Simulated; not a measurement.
# WO3 (Pm-3m): Hubbard U and Hund's J by constrained RPA

Wanted: the parameters of a Hubbard-Kanamori model for WO3 (Pm-3m).

Calculated with an electronic-structure code; non-magnetic LDA, then constrained RPA, plane waves, PAW.

## 1. The structure

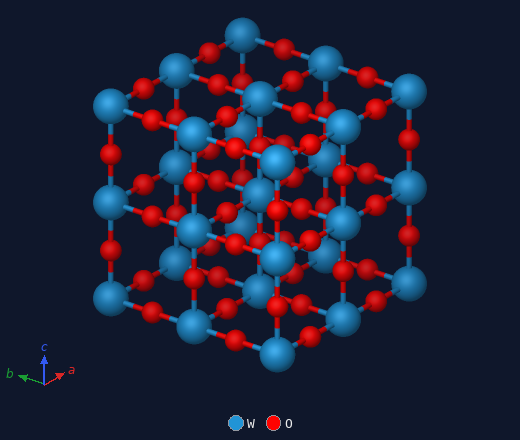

The cell as given, from a free direction (tungsten blue, oxygen red). 2×2×2 cells are drawn. Some periodic images of atoms are drawn too.

The cell and positions are those that the Materials Project relaxed with its own functionals (PBE, PBE+U or r2SCAN), kept fixed. The program's search for lower electronic states was switched off, so nothing shows that the state found is the lowest. Spin-orbit coupling is left out unless a step names it. The default PAW set here is soft_2. Its files were made with PBE.

## 2. LDA bands and orbital weights

This step: DFT, LDA, plane waves, PAW.

input.yaml reads:

```yaml
crystal:
  lattice:
    - [0.0, -3.80620475, 0.0]
    - [0.0, 0.0, 3.80620475]
    - [-3.80620475, 0.0, 0.0]
  atoms:
    - { symbol: W, position: [0.0, 0.0, 0.0] }
    - { symbol: O, position: [0.0, 0.0, 0.5] }
    - { symbol: O, position: [0.0, 0.5, 0.0] }
    - { symbol: O, position: [0.5, 0.0, 0.0] }
kpoints:
  mp_grid: { grid: [6, 6, 6] }
  band_path:
    path:
      - [[0.0, 0.0, 0.0], [0.0, 0.5, 0.0], [0.5, 0.5, 0.0], [0.0, 0.0, 0.0], [0.5, 0.5, 0.5], [0.0, 0.5, 0.0]]
      - [[0.5, 0.5, 0.5], [0.5, 0.5, 0.0]]
    npoints: 10
hamiltonian:
  xc: lda
scf:
  occupations: { method: gaussian, width: 0.08 }
  n_extra_bands: 19
  max_iter: 150
  lower_state_search: "off"
output:
  eigenvalues: true
  fatbands: true
  write_density: true
  write_potential: true
  elf: true
  volumetric_format: npy
```

The run is started by

```sh
$ dft run input.yaml --threads 4 --pin off --max-ram 9216MiB --backend cpu --events-out ev --progress --plain --runs-dir out
```

Numbers of over 12 decimals in the logs are rounded to 6 here.

Output:

```text
scf.n_extra_bands = 19 over 16 filled bands (N_el = 32.0): the run solves 35 bands
Engine: dft, x86_64-unknown-linux-gnu
Pseudopotentials: kind: paw
Pseudopotential: W, paw, valence charge 14, recommended cutoff 420 eV (normal), W.paw
Pseudopotential: O, paw, valence charge 6, recommended cutoff 420 eV (normal), O.paw
Functional definition: SPW92
  exchange = slater_x
  correlation = pw_c
Crystal: 4 atoms, lattice volume = 55.141 Å³
Basis set: ecut = 420 eV, 1045 PW (Γ)
Bands: 35, of which v1, the nominal top of the filled ones, is band 16 counted from 1 (15 counted from 0)
Symmetry: 48 space group operations
Space group: Pm-3m (ITA 221), of the structure as read, at distance tolerance 3.8e-5 Å
k-points: 20 of 216
Non-local potential: W, projectors of the file, l = 0: 3, l = 1: 2, l = 2: 2, l = 3: 1
Non-local potential: O, projectors of the file, l = 0: 2, l = 1: 2, l = 2: 1
PAW form: soft (Blöchl's): semilocal exchange-correlation on the pseudo side does not see the compensation charge
PAW frozen core: W, regenerated for the run's functional, and the local potential with it (the file was generated under x = pbe(κ = 0.804, μ = 0.219515), c = pbe(β = 0.066725))
PAW frozen core: O, regenerated for the run's functional, and the local potential with it (the file was generated under x = pbe(κ = 0.804, μ = 0.219515), c = pbe(β = 0.066725))
PAW one-centre angular grid: W, 590 points (default); XC on 64 Gauss nodes
PAW one-centre angular grid: O, 110 points (default); XC on 64 Gauss nodes
Initial density: superposition of atomic densities (neutral atoms: chi_scale 0, normalization atom), corrected by the library's trained network
Initial wavefunctions: pseudopotential atomic-orbital guess
Functional: x = slater, c = lda
SCF iter   1: F=—  HF=-11796.669797 eV  |F-HF|=—  |Δ(HF+E_count)|=         —  Δρ=1.96e-2  dr2=2.07e-1  ethr=1.77e-3  ⟨swp⟩=5.8  Hψ=3469  notcnv=0  defer=70
preconditioner: auto → Resta (q_TF=auto, 2.492 Å⁻¹)  ε∞=2.3  [insulator: Δε(μ)=0.222 eV  Ē_g=21.446 eV  σ=0.080 eV  W_gap=0.95  n_scr=18 (ndim 8)  ℏωp=24.5 eV  f_vac=0.201  D(μ)=0.21/eV (n_scr^D=0)  ε∞_Penn≈2.3]
SCF iter   2: F=—  HF=-11796.644003 eV  |F-HF|=—  |Δ(HF+E_count)|=   2.58e-2  Δρ=1.22e-2  dr2=7.58e-2  ethr=6.46e-4  ⟨swp⟩=2.3  Hψ=1110  notcnv=0  defer=247
SCF iter   3: F=—  HF=-11796.627828 eV  |F-HF|=—  |Δ(HF+E_count)|=   1.62e-2  Δρ=2.25e-3  dr2=1.71e-3  ethr=2.37e-4  ⟨swp⟩=2.1  Hψ=746  notcnv=0  defer=247
SCF iter   4: F=—  HF=-11796.627438 eV  |F-HF|=—  |Δ(HF+E_count)|=   3.90e-4  Δρ=3.38e-4  dr2=8.30e-5  ethr=5.35e-6  ⟨swp⟩=2.8  Hψ=844  notcnv=0  defer=247
SCF iter   5: F=—  HF=-11796.627439 eV  |F-HF|=—  |Δ(HF+E_count)|=   7.27e-7  Δρ=1.33e-4  dr2=1.67e-5  ethr=2.59e-7  ⟨swp⟩=2.7  Hψ=742  notcnv=0  defer=247
SCF iter   6: F=—  HF=-11796.627435 eV  |F-HF|=—  |Δ(HF+E_count)|=   3.73e-6  Δρ=4.02e-5  dr2=1.53e-6  ethr=5.23e-8  ⟨swp⟩=2.2  Hψ=707  notcnv=0  defer=247
SCF iter   7: F=-11796.627436 eV  HF=-11796.627436 eV  |F-HF|=6.68e-9  |Δ(HF+E_count)|=   2.56e-7  Δρ=4.01e-6  dr2=1.30e-8  ethr=3.13e-10  ⟨swp⟩=7.5  Hψ=3324  notcnv=0
SCF 1 converged in 7 iterations: F = -11796.627436 eV  dr2 = 1.30e-8
  greatest PAW one-centre occupation: 1.000 electrons in one spin orbital (limit 2), on the W atom at site 0 (counted from 0), in its partial waves of l = 0
NSCF: frozen V_eff on 62 k-points
SCF converged after 7 iterations
Free energy (F): -11796.627436 eV
Harris-Foulkes:  -11796.627436 eV  (|F-HF|=6.68e-9)
Internal energy: -11796.627436 eV  (E = F + TS)
E sigma→0 (E₀):  -11796.627436 eV
Entropy (-TS):   -0.000000 eV (-0.000 meV/atom)
Fermi energy:    5.979335 eV
--- Per-component energies (eV) ---
  E_band       = -360.270620
  E_kinetic    = 966.062035
  E_local      = -2726.208536  (includes V_loc(G=0)·N_el)
  E_nonlocal   = 152.368621
  E_hartree    = 999.620323
  E_xc         = -478.331143
  E_vxc        = -513.041912  (∫ρ·V_xc dr)
  E_paw        = -8749.672389  (= ΣΔE_a)
  E_vpaw       = -238.702028  (= ΣTr[D̂ρ^β])
  E_aug_tail   = 0.007572  (compensation charges beyond the density's cutoff)
  E_ewald      = -1961.047836
  E_core_change = 0.573917  (= ΣΔE_core)
  E_smearing   = -0.000000  (= −TS)
  E_closure    = -0.000000  (closes the sum)
  Σ components = -11796.627436   (vs F -11796.627436, Δ=0.00e0)
--- Band table (eV; the first three rows and the last of 20) ---
  k-point 0: bands = [... 12 lower, 4.5331, 4.6637, 4.6637, 4.6637, 6.2346, 6.2346, 6.2346, 11.3520, ... 15 higher]
  k-point 1: bands = [... 12 lower, 3.9537, 4.4509, 4.6251, 4.6251, 6.2485, 7.4184, 7.4184, 11.3551, ... 15 higher]
  k-point 2: bands = [... 12 lower, 3.3889, 4.2969, 4.6337, 4.6337, 6.2766, 9.0306, 9.0306, 11.3614, ... 15 higher]
  k-point 19: bands = [... 12 lower, 0.2543, 5.7141, 5.7141, 5.7141, 11.1573, 11.1573, 11.1573, 14.4213, ... 15 higher]
```

The job ended after 1.1 s (4 threads of Intel Xeon Platinum 8559C (Emerald Rapids), shared host; peak memory 0.41 GiB).

Numbers from this step:

| Quantity | Value |
| --- | --- |
| filled bands | 16 |
| gap | 0.5205 eV |
| valence top at | R |
| conduction bottom at | Γ |
| least direct gap | 1.571 eV |

The gap is indirect, with the least direct gap 1.05 eV higher.

Electronic bands along the path, in eV, zero at the Fermi level:

```csv
point,band 13,band 14,band 15,band 16,band 17,band 18,band 19,band 20
Γ,-1.45,-1.32,-1.32,-1.32,0.26,0.26,0.26,5.37
X,-2.77,-1.76,-1.34,-1.34,0.31,3.79,3.79,5.39
M,-2.50,-2.21,-2.21,-0.28,3.81,3.81,5.15,6.83
Γ,-1.45,-1.32,-1.32,-1.32,0.26,0.26,0.26,5.37
R,-5.72,-0.27,-0.27,-0.27,5.18,5.18,5.18,8.44
X,-2.77,-1.76,-1.34,-1.34,0.31,3.79,3.79,5.39
jump to R,-5.72,-0.27,-0.27,-0.27,5.18,5.18,5.18,8.44
M,-2.50,-2.21,-2.21,-0.28,3.81,3.81,5.15,6.83
```

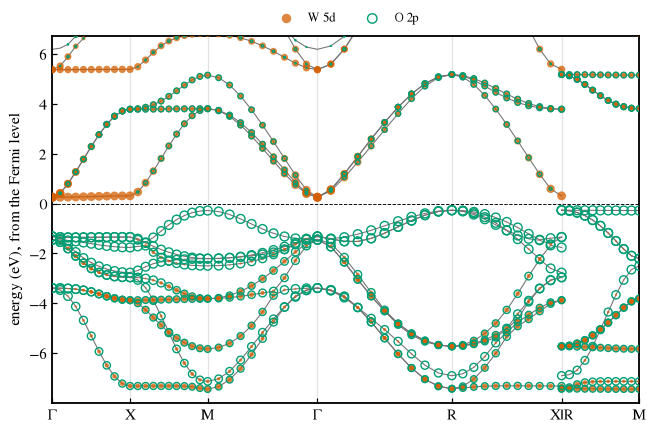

Electronic bands along the path; dots are coloured as in the legend, and their area grows with the weight.

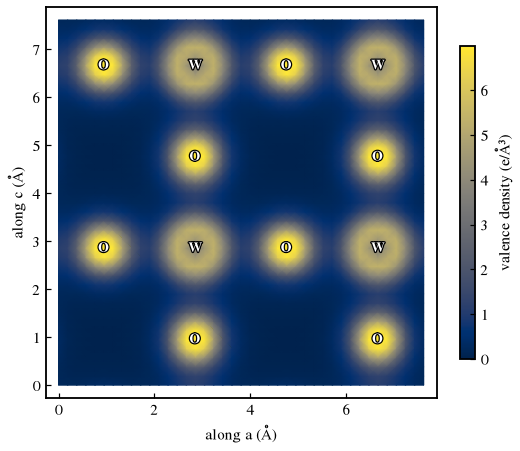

Valence density in the ac plane at fractional y = 0.000, with atoms of W and O within 0.2 Å of it. It is the smooth field of the valence electrons, not physical close to the nuclei. The map starts off the cell's origin, so that atoms lie inside it.

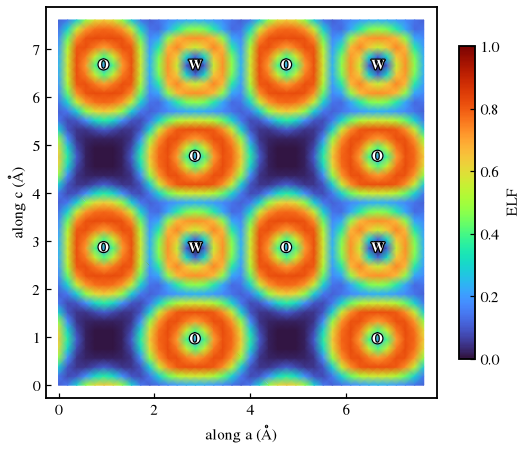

ELF in the ac plane at fractional y = 0.000, with atoms of W and O within 0.2 Å of it. It is the smooth field of the valence electrons, not physical close to the nuclei. The map starts off the cell's origin, so that atoms lie inside it.

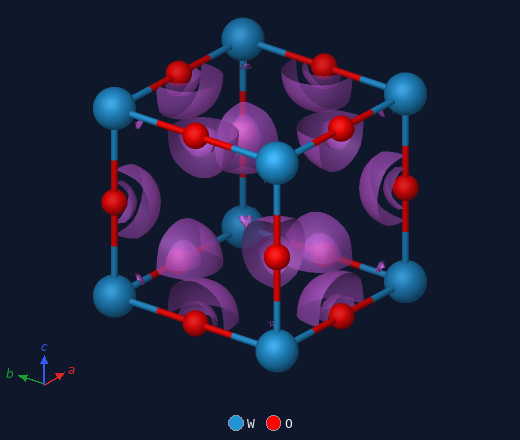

Surface of ELF = 0.74.

## 3. Constrained RPA: W t2g, bands c1 to c3, 4×4×4 mesh, medium accuracy

Constrained RPA screens the interaction with every transition except those inside the target bands, which a later many-body model would treat itself.

This step: constrained RPA on LDA, plane waves, PAW.

input.yaml, the sections that differ from step 2:

```yaml
kpoints:
  mp_grid: { grid: [6, 6, 6] }
output:
  crpa:
    kmesh: [4, 4, 4]
    target_bands: [c1, c3]
    projections: [{ species: W, l: d, shell: 5, orbitals: [dxz, dyz, dxy] }]
  local_orbitals:
    kmesh: [8, 8, 8]
    orbitals: [{ species: W, l: d, shell: 5, orbitals: [dxz, dyz, dxy] }]
    window: { bands: [c1, c3] }
    seedname: lo
# crystal, hamiltonian, scf: as in step 2
```

Output:

```text
[...]
Crystal: 4 atoms, lattice volume = 55.141 Å³
Basis set: ecut = 420 eV, 1045 PW (Γ)
Bands: 35, of which v1, the nominal top of the filled ones, is band 16 counted from 1 (15 counted from 0)
Symmetry: 48 space group operations
[...]
k-points: 20 of 216
[...]
SCF iter   1: F=—  HF=-11796.669797 eV  |F-HF|=—  |Δ(HF+E_count)|=         —  Δρ=1.96e-2  dr2=2.07e-1  ethr=1.77e-3  ⟨swp⟩=5.8  Hψ=3469  notcnv=0  defer=70
[...]
SCF iter   7: F=-11796.627436 eV  HF=-11796.627436 eV  |F-HF|=6.65e-9  |Δ(HF+E_count)|=   2.56e-7  Δρ=4.01e-6  dr2=1.30e-8  ethr=3.13e-10  ⟨swp⟩=7.5  Hψ=3313  notcnv=0
SCF 1 converged in 7 iterations: F = -11796.627436 eV  dr2 = 1.30e-8
[...]
NSCF: frozen V_eff on 38 k-points
[...]
cRPA screening: q 1/64
cRPA screening: q 2/64
cRPA screening: q 8/64 (q-point 3)
cRPA screening: q 11/64 (q-point 6)
cRPA screening: q 23/64 (q-point 7)
cRPA screening: q 35/64 (q-point 11)
cRPA screening: q 38/64 (q-point 22)
cRPA screening: q 46/64 (q-point 23)
cRPA screening: q 58/64 (q-point 27)
cRPA screening: q 64/64 (q-point 43)
SCF converged after 7 iterations
Free energy (F): -11796.627436 eV
[...]
Internal energy: -11796.627436 eV  (E = F + TS)
E sigma→0 (E₀):  -11796.627436 eV
Entropy (-TS):   -0.000000 eV (-0.000 meV/atom)
Fermi energy:    5.979335 eV
[...]
--- Band table (eV; the first three rows and the last of 20) ---
  k-point 0: bands = [... 12 lower, 4.5331, 4.6637, 4.6637, 4.6637, 6.2346, 6.2346, 6.2346, 11.3520, ... 15 higher]
  k-point 1: bands = [... 12 lower, 3.9537, 4.4509, 4.6251, 4.6251, 6.2485, 7.4184, 7.4184, 11.3551, ... 15 higher]
  k-point 2: bands = [... 12 lower, 3.3889, 4.2969, 4.6337, 4.6337, 6.2766, 9.0306, 9.0306, 11.3614, ... 15 higher]
  k-point 19: bands = [... 12 lower, 0.2543, 5.7141, 5.7141, 5.7141, 11.1573, 11.1573, 11.1573, 14.4213, ... 15 higher]
--- cRPA (band scheme, projected local orbitals): target bands 17..19 (1-based), 3 Wannier function(s), 4×4×4 mesh, 38 bands' worth read of 43 solved, ecut_chi 136.0 eV, v(q+G=0) probe_charge, pair densities all_electron ---
  bands read: the sum over 38 bands ends inside a degenerate multiplet in 4 slots, whose members it reads at an even weight; the widest, k=0: bands 37 to 39 (counted from 1) at 2/3 each
  χ-basis size per q: N_G = 192..211
  window electrons = 0.0000, filled by tetrahedron_uncorrected; constrained ε̄⁻¹(q = 0, 0) head = 0.058684; min gauge Gram eig = 0.4826
  Kanamori averages over each shell's own Wannier functions (sites counted from 0, functions from 1):
    Site 0, 5D, 3 of 5 d orbitals (Wannier functions 1, 2, 3; wannier90's mr 2, 3, 5):
      screened: U = 2.0272 eV, U' = 1.4482 eV, J = 0.2578 eV
      screened, to within: U = 2.1e-3 eV, U' = 2.1e-3 eV, J = 3.4e-4 eV
      bare: V = 11.0136 eV, V' = 10.0611 eV, J = 0.3624 eV
  Hermiticity witness max|P − P†| over intra, direct and exchange elements: 1.78e-15 eV (screened), 6.98e-23 eV (bare)
  Reality witness max|Im| over intra, direct and exchange elements: 3.62e-20 eV (screened), 7.02e-19 eV (bare)
```

Wall time 11 s (4 threads); peak memory 0.56 GiB; 36 s of CPU time.

This step gave:

| Quantity | Value |
| --- | --- |
| U | 2.027 eV |
| U prime (inter-orbital) | 1.448 eV |
| J | 0.2578 eV |
| bare V | 11.01 eV |
| bare J | 0.3624 eV |
| stated bound on U | 0.002004 eV |
| U over bare V | 0.1841 |
| electrons in the window | 0 |
| head of the constrained inverse dielectric matrix | 0.05868 |
| least eigenvalue of the projection's overlap | 0.4826 |
| target functions | 3 |
| bands in the sums | 38 |
| r.m.s. miss of the model bands | 0.005136 eV |
| width of the target bands | 4.923 eV |
| weight of the projected orbitals in the window | 0.6413 |

On the W t2g shell, screening brings the on-site interaction from 11.0 eV down to U = 2.03 eV.

Kanamori averages over each shell's functions. Crpa shells, by row:

```csv
site,element,shell,orbitals,U (eV),U' (eV),J (eV),bare V (eV),bare V' (eV),bare J (eV),bound on U (eV)
1,W,5D,3,2.027,1.448,0.2578,11.01,10.06,0.3624,0.002004
```

Density-density elements U_iijj, eV. U matrix, by row:

```csv
orbital,W1 dxz,W1 dyz,W1 dxy
W1 dxz,2.027,1.448,1.448
W1 dyz,1.448,2.027,1.448
W1 dxy,1.448,1.448,2.027
```

Exchange elements U_ijji, eV. J matrix, by row:

```csv
orbital,W1 dxz,W1 dyz,W1 dxy
W1 dxz,-,0.258,0.258
W1 dyz,0.258,-,0.258
W1 dxy,0.258,0.258,-
```

Projected local orbitals of the target window. The electronic bands at the labelled points (eV, zero at the Fermi level; # counts the bands kept):

```csv
point,#1,#2,#3
Γ,0.26,0.26,0.26
X,0.31,3.79,3.79
M,3.81,3.81,5.15
Γ,0.26,0.26,0.26
R,5.18,5.18,5.18
X,0.31,3.79,3.79
jump to R,5.18,5.18,5.18
M,3.81,3.81,5.15
```

The same for Kohn-Sham, solved directly:

```csv
point,#1,#2,#3
Γ,0.26,0.26,0.26
X,0.31,3.79,3.79
M,3.81,3.81,5.15
Γ,0.26,0.26,0.26
R,5.18,5.18,5.18
X,0.31,3.79,3.79
R,5.18,5.18,5.18
M,3.81,3.81,5.15
```

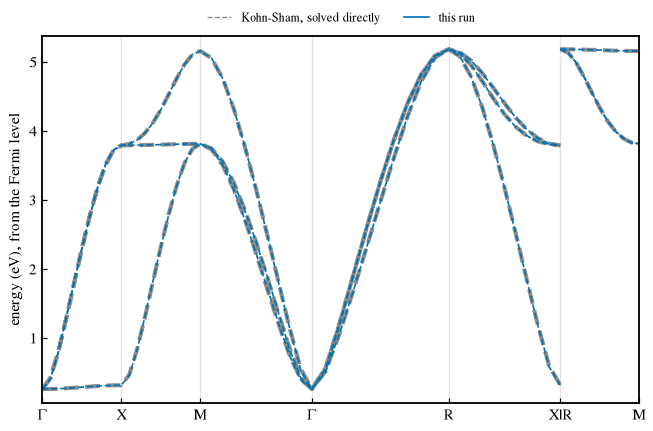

Electronic bands along the path; dashed: Kohn-Sham, solved directly.

Onsite levels, by row:

```csv
orbital,level less Fermi level (eV)
W1 dxz,3.264
W1 dyz,3.264
W1 dxy,3.264
```

Largest distinct elements between sites. Hoppings, by row:

```csv
from,to,cell,distance (Å),t (eV)
W1 dyz,W1 dyz,0 -1 0,3.806,-0.5483
W1 dyz,W1 dyz,-1 -1 0,5.383,-0.1239
W1 dxy,W1 dxz,-1 -1 0,5.383,-0.023
W1 dxy,W1 dxy,1 0 2,8.511,-0.0223
W1 dxz,W1 dxz,0 2 0,7.612,0.0149
W1 dyz,W1 dyz,2 -2 0,10.77,-0.0123
W1 dyz,W1 dyz,0 0 -1,3.806,-0.0067
W1 dxy,W1 dxy,0 0 3,11.42,-0.0044
W1 dxz,W1 dxz,0 -2 -3,13.72,-0.0043
W1 dxy,W1 dxy,1 0 3,12.04,-0.0036
W1 dxz,W1 dxz,0 -3 -3,16.15,-0.0029
W1 dxy,W1 dxy,2 0 -4,17.02,-0.0012
```

(Part 1 of 2 ends here.)

[Paths, hosts, dates, memory and timing lines, banners, echoed tables and standing remarks are left out of the program output.]

[Logs are printed without paths, hosts, clocks, repeated set-up lines and the standing remarks that a program may print on its own settings, such as how far it seeks lower states.]

[Runs of the session that timed out or met a known fault of the program may be left out.]

[Hosts, paths, dates, database ids (printed as entryN), source tags and the programs' standing remarks are cut or masked in the printed files.]
